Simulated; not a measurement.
# CHBGe (triplet): correlated methods under varied settings

Aim: run CHBGe (triplet) at one geometry under a spread of methods and options, and see what each costs and gives.

Program: an electronic-structure code, Gaussian basis. Level of theory: the settings change from run to run. These are calculated values, not measurements.

15 further runs of the same task are left out: 6 that didn't finish, 9 set aside as unsound or not needed. Runs told in other sessions of the task aren't counted.

### 1 The system

The geometry is a PBE0/def2-TZVP stationary point (not a proven minimum) of the parent state, kept for this charge and spin. No spin-orbit coupling is included. The filled d shell of Ge may be among the frozen orbitals whatever the setting's name suggests.

4 atoms, charge 0, spin multiplicity 3.

Atoms are counted from 1 here; the program's logs count them from 0.

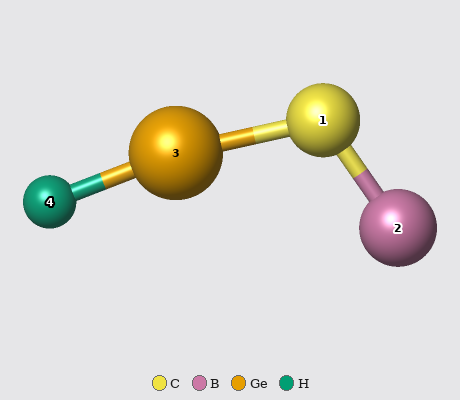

The geometry (carbon yellow, boron pink, germanium amber, hydrogen teal); atoms are numbered from 1 in the order of the file.

### 2 BCCD(T) on ROHF/cc-pVDZ

The input, in.yaml:

```yaml
crystal:
  periodic: [false, false, false]
  atoms:
    - {symbol: C, position_ang: [0.000000, -0.581256, 1.120016]}
    - {symbol: B, position_ang: [0.000000, 0.510830, 2.119260]}
    - {symbol: Ge, position_ang: [0.000000, 0.009671, -0.475467]}
    - {symbol: H, position_ang: [0.000000, 0.750227, -1.811225]}
basis:
  gaussian: {orbitals: cc-pVDZ}
magnetization: {spin_polarized: false, initial_magnetization: 2}
correlation: {method: bccd_t, electrons: outside_noble_gas}
scf: {lower_state_search: off}
```

Started as:

```bash
> dft run in.yaml --threads 1 --pin off --events-out ev --progress --plain --max-ram 2393MiB
```

What it wrote:

```text
Functional definition: HF
  name "HF"
  cite "Fock, Z. Phys. 61, 126 (1930) doi:10.1007/BF01340294"
  parent pbe
  exchange = exact_x
  correlation = 0
these checks for a lower state are left out or cut short: stability, starts, cluster_reference, orbital_swaps, neighbouring_geometries, increment
637 factors; integrals over basis functions are off by at most 1.0e-3 eV
mean field evaluation 1: about -58180.3244 eV, gradient 2.7e1 eV
mean field evaluation 2: about -58180.4029 eV, gradient 2.7e1 eV
mean field evaluation 4: about -58183.2607 eV, gradient 4.1e0 eV
mean field evaluation 8: about -58183.5041 eV, gradient 1.1e0 eV
mean field evaluation 16: about -58183.5330 eV, gradient 9.6e-6 eV
mean field -58183.53302168 eV, -2138.2054003315 hartree, gradient 9.6e-6 eV, S^2 2.000000; 0 other end points of the search recorded, 0 dependent functions left out
16 core orbitals not correlated: weight in the atoms' cores, before any rotation towards them, 0.998 or more for the frozen orbitals, at most 0.001 for the correlated occupied ones
reference -58183.53302168 eV, -2138.2054003315 hartree; 7, 5 occupied and 37, 39 virtual orbitals, 637 factors
second order -7.17001546 eV of doubles, -0.07178176 eV of singles
cycle   1  -7.36189602 eV  change   -1.2e-1 eV  update   1.1e-1
cycle   2  -7.67103622 eV  change   -3.1e-1 eV  update   4.1e-2
cycle   3  -7.76654918 eV  change   -9.6e-2 eV  update   2.8e-2
cycle   4  -7.76809191 eV  change   -1.5e-3 eV  update   1.4e-2
cycle   5  -7.76849209 eV  change   -4.0e-4 eV  update   9.2e-3
cycle   6  -7.76981354 eV  change   -1.3e-3 eV  update   5.4e-3
cycle   7  -7.77152884 eV  change   -1.7e-3 eV  update   3.3e-3
cycle   8  -7.77202577 eV  change   -5.0e-4 eV  update   2.0e-3
cycle   9  -7.77191991 eV  change    1.1e-4 eV  update   1.0e-3
cycle  10  -7.77147038 eV  change    4.5e-4 eV  update   5.2e-4
cycle  11  -7.77163930 eV  change   -1.7e-4 eV  update   3.1e-4
cycle  12  -7.77148211 eV  change    1.6e-4 eV  update   1.8e-4
cycle  13  -7.77158995 eV  change   -1.1e-4 eV  update   1.0e-4
cycle  14  -7.77163825 eV  change   -4.8e-5 eV  update   5.8e-5
cycle  15  -7.77160555 eV  change    3.3e-5 eV  update   3.1e-5
cycle  16  -7.77161688 eV  change   -1.1e-5 eV  update   1.8e-5
cycle  17  -7.77161212 eV  change    4.8e-6 eV  update   8.6e-6
perturbative correction -0.54328463 eV, -0.0199653419 hartree
Total energy: -58191.84791843 eV, -2138.5109671512 hartree
Checks for a lower state left out: stability, starts, cluster_reference, orbital_swaps, neighbouring_geometries, increment
```

Run time: 2.4 s. Hardware: 1 thread of Arm Neoverse V1, shared host.

From the report: correlation -8.3149 eV; largest double amplitude 0.07.

### 3 MP2 on UHF/cc-pVDZ

in.yaml, as its differences from that of step 2:

```diff
@@ -9,4 +9,5 @@
   gaussian: {orbitals: cc-pVDZ}
-magnetization: {spin_polarized: false, initial_magnetization: 2}
-correlation: {method: bccd_t, electrons: outside_noble_gas}
-scf: {lower_state_search: off}
+magnetization: {spin_polarized: true, initial_magnetization: 2}
+correlation: {method: mp2, electrons: valence}
+scf: {lower_state_search: light}
+output: {forces: true}
```

Launched as before.

What it wrote:

```text
Functional definition: HF
  name "HF"
  cite "Fock, Z. Phys. 61, 126 (1930) doi:10.1007/BF01340294"
  parent pbe
  exchange = exact_x
  correlation = 0
637 factors; integrals over basis functions are off by at most 1.0e-3 eV
mean field evaluation 1: about -58180.2802 eV, gradient 2.1e1 eV
mean field evaluation 2: about -58180.3603 eV, gradient 2.1e1 eV
mean field evaluation 4: about -58183.4440 eV, gradient 3.1e0 eV
mean field evaluation 8: about -58183.6825 eV, gradient 3.3e-1 eV
mean field evaluation 16: about -58183.6883 eV, gradient 7.8e-6 eV
mean field evaluation 32: about -58183.8454 eV, gradient 1.1e0 eV
mean field evaluation 64: about -58183.8801 eV, gradient 2.5e-6 eV
mean field evaluation 96: about -58182.3930 eV, gradient 4.2e-1 eV
mean field evaluation 128: about -58183.8780 eV, gradient 2.3e-1 eV
mean field evaluation 160: about -58181.7791 eV, gradient 6.2e0 eV
mean field evaluation 192: about -58182.3644 eV, gradient 5.5e-3 eV
mean field -58183.88011863 eV, -2138.2181559093 hartree, gradient 2.7e-6 eV, S^2 2.579228; 19 other end points of the search recorded, 0 dependent functions left out
11 core orbitals not correlated: weight in the atoms' cores, before any rotation towards them, 1.000 or more for the frozen orbitals, at most 0.000 for the correlated occupied ones
reference -58183.88011863 eV, -2138.2181559093 hartree; 12, 10 occupied and 37, 39 virtual orbitals, 637 factors
second order -6.85978575 eV of doubles, -0.00000000 eV of singles
the calculation of the forces begins
Total energy: -58190.73990439 eV, -2138.4702483860 hartree
Atom 0 at     0.000000    -0.581256     1.120016 Å, force    -0.000000     2.660400     3.066574 eV/Å
Atom 1 at     0.000000     0.510830     2.119260 Å, force     0.000000    -3.271235    -2.762160 eV/Å
Atom 2 at     0.000000     0.009671    -0.475467 Å, force     0.000000     1.389363    -0.294947 eV/Å
Atom 3 at     0.000000     0.750227    -1.811225 Å, force    -0.000000    -0.778528    -0.009468 eV/Å
Dipole moment:    -0.000000     0.373373    -0.894809 e Å
```

Run time: 10 s. Hardware: 1 thread of Arm Neoverse V1, shared host.

From the report: ⟨S²⟩ of the determinant 2.579 (pure triplet: 2.00). The determinant of MP2 (⟨S²⟩ 2.58) is far from a pure spin state, so its energy mixes those of several spin states; that is harmless only where they are near-degenerate.

### 4 CASSCF(8,6)/STO-3G

The input, in.yaml:

```yaml
crystal:
  periodic: [false, false, false]
  atoms:
    - {symbol: C, position_ang: [0.000000, -0.581256, 1.120016]}
    - {symbol: B, position_ang: [0.000000, 0.510830, 2.119260]}
    - {symbol: Ge, position_ang: [0.000000, 0.009671, -0.475467]}
    - {symbol: H, position_ang: [0.000000, 0.750227, -1.811225]}
basis:
  gaussian: {orbitals: STO-3G, point_charges: [{charge: 0.50, position_ang: [3.372, -0.784, 0.975]}]}
magnetization: {spin_polarized: false, initial_magnetization: 2}
correlation: {active_space: {window: {electrons: 8, orbitals: 6}, states: [{multiplicity: 3, weights: [0.5, 1]}], root: 0}}
output: {forces: true}
```

Same command.

What it wrote:

```text
Functional definition: HF
  name "HF"
  cite "Fock, Z. Phys. 61, 126 (1930) doi:10.1007/BF01340294"
  parent pbe
  exchange = exact_x
  correlation = 0
423 factors; integrals over basis functions are off by at most 3.6e-8 eV
mean field evaluation 1: about -57516.2678 eV, gradient 1.8e1 eV
mean field evaluation 2: about -57516.3050 eV, gradient 1.8e1 eV
mean field evaluation 4: about -57518.1988 eV, gradient 3.5e0 eV
mean field evaluation 8: about -57518.5175 eV, gradient 3.0e-1 eV
mean field evaluation 16: about -57518.4037 eV, gradient 5.1e0 eV
mean field evaluation 32: about -57518.5438 eV, gradient 1.5e0 eV
mean field evaluation 64: about -57518.4828 eV, gradient 5.2e-1 eV
mean field evaluation 96: about -57518.4353 eV, gradient 1.7e0 eV
mean field -57519.02005883 eV, -2113.7849993700 hartree, gradient 2.8e-6 eV, S^2 2.000000; 7 other end points of the search recorded, 0 dependent functions left out
reference -57519.02005883 eV, -2113.7849993700 hartree; 23, 21 occupied and 6, 8 virtual orbitals, 423 factors
state -57519.51782508 eV, -2113.8032919422 hartree
state -57519.28519991 eV, -2113.7947431249 hartree
the calculation of the forces begins
Total energy: -57519.51782508 eV, -2113.8032919422 hartree
Atom 0 at     0.000000    -0.581256     1.120016 Å, force    -0.455370     6.439458     0.611213 eV/Å
Atom 1 at     0.000000     0.510830     2.119260 Å, force     0.060973    -5.291338    -4.641825 eV/Å
Atom 2 at     0.000000     0.009671    -0.475467 Å, force     1.115571     0.694967     1.762214 eV/Å
Atom 3 at     0.000000     0.750227    -1.811225 Å, force    -0.602545    -1.827541     2.249281 eV/Å
Dipole moment:    -0.110969     0.254995    -0.287689 e Å
```

Run time: 2.9 s. Hardware: 1 thread of Arm Neoverse V1, shared host.

From the report: 225 determinants; active occupations (of the averaged states) 2.00, 1.96, 1.91, 1.01, 0.71, 0.42.

### 5 HF (UHF)/6-31G

The input, in.yaml:

```yaml
crystal:
  periodic: [false, false, false]
  atoms:
    - {symbol: C, position_ang: [0.000000, -0.581256, 1.120016]}
    - {symbol: B, position_ang: [0.000000, 0.510830, 2.119260]}
    - {symbol: Ge, position_ang: [0.000000, 0.009671, -0.475467]}
    - {symbol: H, position_ang: [0.000000, 0.750227, -1.811225]}
basis:
  gaussian: {orbitals: 6-31G, fitting: {mean_field: def2-universal-jkfit}}
magnetization: {spin_polarized: true, initial_magnetization: 2}
hamiltonian: {xc: hf}
scf: {lower_state_search: off}
output: {orbitals: {seedname: orbitals}}
```

Launched as before.

What it wrote:

```text
Functional definition: HF
  name "HF"
  cite "Fock, Z. Phys. 61, 126 (1930) doi:10.1007/BF01340294"
  parent pbe
  exchange = exact_x
  correlation = 0
these checks for a lower state are left out or cut short: stability, starts, cluster_reference, orbital_swaps, neighbouring_geometries, increment
434 factors; integrals over basis functions are off by at most 7.0e-2 eV
mean field evaluation 1: about -58170.9656 eV, gradient 2.0e1 eV
mean field evaluation 2: about -58172.3184 eV, gradient 1.6e1 eV
mean field evaluation 4: about -58174.0586 eV, gradient 1.0e0 eV
mean field evaluation 8: about -58174.1122 eV, gradient 3.5e-4 eV
mean field -58174.11222397 eV, -2137.8591924012 hartree, gradient 1.9e-6 eV, S^2 2.069726; 0 other end points of the search recorded, 0 dependent functions left out
reference -58174.11222397 eV, -2137.8591924012 hartree; 23, 21 occupied and 26, 28 virtual orbitals, 434 factors
Total energy: -58174.11222397 eV, -2137.8591924012 hartree
Checks for a lower state left out: stability, starts, cluster_reference, orbital_swaps, neighbouring_geometries, increment
```

It took 0.48 s on 1 thread of Arm Neoverse V1, shared host.

From the report: ⟨S²⟩ of the determinant 2.070 (pure triplet: 2.00).

### 6 BCCD on ROHF/def2-SVP

The input, in.yaml:

```yaml
crystal:
  periodic: [false, false, false]
  atoms:
    - {symbol: C, position_ang: [0.000000, -0.581256, 1.120016]}
    - {symbol: B, position_ang: [0.000000, 0.510830, 2.119260]}
    - {symbol: Ge, position_ang: [0.000000, 0.009671, -0.475467]}
    - {symbol: H, position_ang: [0.000000, 0.750227, -1.811225]}
basis:
  gaussian: {orbitals: def2-SVP}
magnetization: {spin_polarized: false, initial_magnetization: 2}
correlation: {method: bccd, electrons: outside_noble_gas}
```

The command is unchanged.

What it wrote:

```text
Functional definition: HF
  name "HF"
  cite "Fock, Z. Phys. 61, 126 (1930) doi:10.1007/BF01340294"
  parent pbe
  exchange = exact_x
  correlation = 0
657 factors; integrals over basis functions are off by at most 1.0e-3 eV
mean field evaluation 1: about -58172.2814 eV, gradient 2.8e1 eV
mean field evaluation 2: about -58172.3119 eV, gradient 2.8e1 eV
mean field evaluation 4: about -58175.3649 eV, gradient 4.1e0 eV
mean field evaluation 8: about -58175.6161 eV, gradient 1.2e0 eV
mean field evaluation 16: about -58172.2830 eV, gradient 2.8e1 eV
mean field evaluation 32: about -58174.0136 eV, gradient 1.5e0 eV
mean field evaluation 64: about -58175.6260 eV, gradient 7.7e-1 eV
mean field evaluation 96: about -58174.0715 eV, gradient 5.5e-1 eV
mean field evaluation 128: about -58172.5631 eV, gradient 5.7e0 eV
mean field evaluation 160: about -58173.9827 eV, gradient 1.4e0 eV
mean field evaluation 192: about -58174.0186 eV, gradient 6.8e-1 eV
mean field evaluation 224: about -58172.5463 eV, gradient 7.9e0 eV
mean field evaluation 256: about -58174.2924 eV, gradient 5.3e-4 eV
mean field evaluation 288: about -58174.8571 eV, gradient 7.9e-1 eV
mean field evaluation 320: about -58174.8317 eV, gradient 6.4e-1 eV
mean field evaluation 352: about -58175.3785 eV, gradient 1.7e0 eV
mean field evaluation 384: about -58173.1489 eV, gradient 2.9e0 eV
mean field evaluation 416: about -58169.3874 eV, gradient 6.8e-1 eV
mean field evaluation 448: about -58172.0585 eV, gradient 4.9e-4 eV
mean field evaluation 480: about -58171.3519 eV, gradient 1.0e-3 eV
mean field evaluation 512: about -58170.5066 eV, gradient 2.5e-1 eV
mean field evaluation 544: about -58172.3570 eV, gradient 2.6e1 eV
mean field evaluation 576: about -58174.1267 eV, gradient 1.1e0 eV
mean field evaluation 608: about -58174.1632 eV, gradient 4.2e-1 eV
mean field evaluation 640: about -58174.1415 eV, gradient 6.8e-1 eV
mean field evaluation 672: about -58174.0265 eV, gradient 3.4e-2 eV
mean field evaluation 704: about -58172.0606 eV, gradient 4.7e-1 eV
mean field evaluation 736: about -58174.2617 eV, gradient 5.2e0 eV
mean field evaluation 768: about -58170.9632 eV, gradient 3.3e0 eV
mean field evaluation 800: about -58171.3519 eV, gradient 2.6e-2 eV
mean field evaluation 832: about -58171.3793 eV, gradient 2.2e1 eV
mean field evaluation 864: about -58175.3890 eV, gradient 5.6e-1 eV
mean field -58175.64092334 eV, -2137.9153710672 hartree, gradient 3.1e-6 eV, S^2 2.000000; 12 other end points of the search recorded, 0 dependent functions left out
mean field evaluation 896: about -58175.7710 eV, gradient 6.0e-1 eV
mean field evaluation 928: about -58175.7825 eV, gradient 3.9e-1 eV
mean field evaluation 960: about -58176.0806 eV, gradient 2.4e-4 eV
mean field evaluation 992: about -58175.7662 eV, gradient 5.1e-1 eV
mean field evaluation 1024: about -58175.7876 eV, gradient 7.2e-2 eV
mean field evaluation 1056: about -58175.7884 eV, gradient 6.8e-6 eV
mean field evaluation 1088: about -58175.7114 eV, gradient 9.6e-1 eV
mean field evaluation 1120: about -58176.0470 eV, gradient 1.3e0 eV
mean field evaluation 1152: about -58175.7662 eV, gradient 5.1e-1 eV
mean field evaluation 1184: about -58175.7658 eV, gradient 1.1e0 eV
determinant -58175.64092334 eV, -2137.9153710672 hartree, with singles and doubles -58183.42329310 eV, -2138.2013678808 hartree
determinant -58175.39623945 eV, -2137.9063790999 hartree, with singles and doubles -58183.51901923 eV, -2138.2048857510 hartree
determinant -58174.29237900 eV, -2137.8658129766 hartree, with singles and doubles -58181.75650484 eV, -2138.1401145418 hartree
determinant -58174.02649615 eV, -2137.8560419620 hartree, with singles and doubles -58181.73174406 eV, -2138.1392046000 hartree
determinant -58175.64092334 eV, -2137.9153710672 hartree, with singles and doubles -58183.42775848 eV, -2138.2015319802 hartree
determinant -58175.39623945 eV, -2137.9063790999 hartree, with singles and doubles -58183.51963472 eV, -2138.2049083699 hartree
unrestricted determinant -58176.08058639 eV, -2137.9315283862 hartree, S^2 2.6181
16 core orbitals not correlated: weight in the atoms' cores, before any rotation towards them, 0.998 or more for the frozen orbitals, at most 0.001 for the correlated occupied ones
reference -58175.39623945 eV, -2137.9063790999 hartree; 7, 5 occupied and 42, 44 virtual orbitals, 657 factors
second order -7.44297982 eV of doubles, -0.13589177 eV of singles
cycle   1  -8.08857356 eV  change    3.5e-2 eV  update   2.1e-2
cycle   2  -8.10959028 eV  change   -2.1e-2 eV  update   1.0e-2
cycle   3  -8.11149121 eV  change   -1.9e-3 eV  update   6.0e-3
cycle   4  -8.10502966 eV  change    6.5e-3 eV  update   3.8e-3
cycle   5  -8.10627609 eV  change   -1.2e-3 eV  update   2.1e-3
cycle   6  -8.10629000 eV  change   -1.4e-5 eV  update   9.1e-4
cycle   7  -8.10554487 eV  change    7.5e-4 eV  update   5.1e-4
cycle   8  -8.10574499 eV  change   -2.0e-4 eV  update   2.4e-4
cycle   9  -8.10569861 eV  change    4.6e-5 eV  update   1.0e-4
cycle  10  -8.10570731 eV  change   -8.7e-6 eV  update   4.4e-5
cycle  11  -8.10572131 eV  change   -1.4e-5 eV  update   2.2e-5
cycle  12  -8.10571302 eV  change    8.3e-6 eV  update   1.2e-5
Total energy: -58183.50195247 eV, -2138.2042585590 hartree
```

Run time: 40 s. Hardware: 1 thread of Arm Neoverse V1, shared host.

From the report: correlation -8.1057 eV; largest double amplitude 0.07.

### 7 CISD/def2-SVP

in.yaml, as its differences from that of step 6:

```diff
@@ -10,2 +10,2 @@
 magnetization: {spin_polarized: false, initial_magnetization: 2}
-correlation: {method: bccd, electrons: outside_noble_gas}
+correlation: {active_space: {ras: {orbitals: [5, 2, 42], electrons: 12, max_holes: 2, max_particles: 2}, fixed_orbitals: true}}
```

Launched as before.

What it wrote:

```text
Functional definition: HF
  name "HF"
  cite "Fock, Z. Phys. 61, 126 (1930) doi:10.1007/BF01340294"
  parent pbe
  exchange = exact_x
  correlation = 0
657 factors; integrals over basis functions are off by at most 1.0e-3 eV
mean field evaluation 1: about -58172.2814 eV, gradient 2.8e1 eV
mean field evaluation 2: about -58172.3119 eV, gradient 2.8e1 eV
mean field evaluation 4: about -58175.3649 eV, gradient 4.1e0 eV
mean field evaluation 8: about -58175.6161 eV, gradient 1.2e0 eV
mean field evaluation 16: about -58169.5753 eV, gradient 3.0e1 eV
mean field evaluation 32: about -58174.6216 eV, gradient 8.5e0 eV
mean field evaluation 64: about -58172.6023 eV, gradient 3.6e0 eV
mean field evaluation 96: about -58175.6270 eV, gradient 7.1e-1 eV
mean field evaluation 128: about -58174.9849 eV, gradient 1.4e0 eV
mean field evaluation 160: about -58172.2830 eV, gradient 2.8e1 eV
mean field -58175.64092334 eV, -2137.9153710672 hartree, gradient 3.1e-6 eV, S^2 2.000000; 12 other end points of the search recorded, 0 dependent functions left out
reference -58175.64092334 eV, -2137.9153710672 hartree; 23, 21 occupied and 42, 44 virtual orbitals, 657 factors
state -58182.64904839 eV, -2138.1729149122 hartree
Total energy: -58182.64904839 eV, -2138.1729149122 hartree
```

Run time: 11 s. Hardware: 1 thread of Arm Neoverse V1, shared host.

From the report: 200,559 determinants.

### 8 CISD/6-31G

in.yaml, as its differences from that of step 7:

```diff
@@ -8,4 +8,6 @@
 basis:
-  gaussian: {orbitals: def2-SVP}
+  gaussian: {orbitals: 6-31G}
 magnetization: {spin_polarized: false, initial_magnetization: 2}
-correlation: {active_space: {ras: {orbitals: [5, 2, 42], electrons: 12, max_holes: 2, max_particles: 2}, fixed_orbitals: true}}
+correlation: {active_space: {ras: {orbitals: [5, 2, 26], electrons: 12, max_holes: 2, max_particles: 2}, fixed_orbitals: true}}
+accuracy: high
+output: {forces: true}
```

Same command.

What it wrote:

```text
Functional definition: HF
  name "HF"
  cite "Fock, Z. Phys. 61, 126 (1930) doi:10.1007/BF01340294"
  parent pbe
  exchange = exact_x
  correlation = 0
976 factors; integrals over basis functions are off by at most 4.0e-9 eV
mean field evaluation 1: about -58170.9226 eV, gradient 2.6e1 eV
mean field evaluation 2: about -58170.9833 eV, gradient 2.6e1 eV
mean field evaluation 4: about -58173.7255 eV, gradient 3.8e0 eV
mean field evaluation 8: about -58173.9408 eV, gradient 1.2e0 eV
mean field evaluation 16: about -58173.9751 eV, gradient 1.5e-8 eV
mean field evaluation 32: about -58172.3497 eV, gradient 2.7e-8 eV
mean field evaluation 64: about -58173.9751 eV, gradient 1.8e-8 eV
mean field evaluation 96: about -58172.6357 eV, gradient 9.8e-1 eV
mean field evaluation 128: about -58170.8243 eV, gradient 4.3e0 eV
mean field evaluation 160: about -58172.3227 eV, gradient 1.1e0 eV
mean field -58173.97506680 eV, -2137.8541519684 hartree, gradient 1.5e-8 eV, S^2 2.000000; 13 other end points of the search recorded, 0 dependent functions left out
reference -58173.97506680 eV, -2137.8541519684 hartree; 23, 21 occupied and 26, 28 virtual orbitals, 976 factors
state -58179.08792617 eV, -2138.0420460846 hartree
the calculation of the forces begins
Total energy: -58179.08792617 eV, -2138.0420460846 hartree
Atom 0 at     0.000000    -0.581256     1.120016 Å, force     0.000000     1.257801     6.186473 eV/Å
Atom 1 at     0.000000     0.510830     2.119260 Å, force    -0.000000    -1.742023    -1.784327 eV/Å
Atom 2 at     0.000000     0.009671    -0.475467 Å, force     0.000000    -0.897814    -4.659580 eV/Å
Atom 3 at     0.000000     0.750227    -1.811225 Å, force    -0.000000     1.382036     0.257434 eV/Å
Dipole moment:     0.000000     0.523840    -0.142280 e Å
```

It took 10 s on 1 thread of Arm Neoverse V1, shared host.

From the report: 80,233 determinants.

(Part 1 of 2 ends here.)
